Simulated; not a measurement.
# TlBr: ε₂ with and without spin–orbit coupling

TlBr in the cubic space group Pm3̄m; a = 3.980 Å. Both runs use PBE on 8 × 8 × 8 k-points, for independent particles; one adds spin–orbit coupling. The plot shows ε₂.

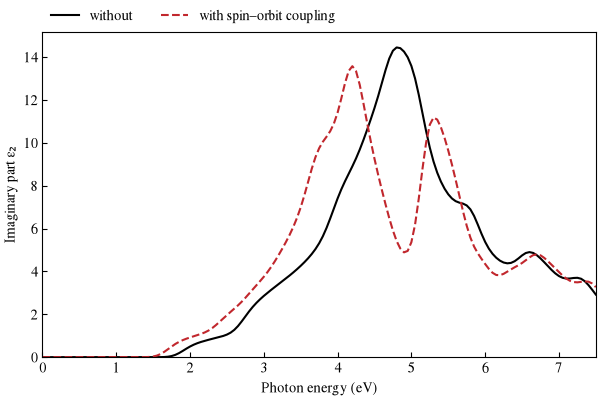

| run | smallest vertical gap (eV) | ε∞ |
| --- | --- | --- |
| without | 1.86 | 6.59 |
| with spin–orbit coupling | 1.65 | 6.98 |

The coupling changes the smallest vertical gap by −0.21 eV. In the range drawn the two curves lie at most 65 % of the tallest peak apart. Small bumps can be left over from the k-mesh. The attraction between electron and hole is left out; it would move strength to lower energies. Local fields are left out. PBE as a rule gives too small a gap.

Unless a measurement is named, the values are calculated.

Measured cost of the runs behind these results (SCF and optical response, TlBr, 2 atoms, k-mesh 6×6×6, cutoff 420 eV, dense mesh 8×8×8), all on 4 threads of Arm Neoverse V1, shared host:

| level | wall time |
| --- | --- |
| PBE | 6.3 s |
| PBE, spin-orbit | 52 s |
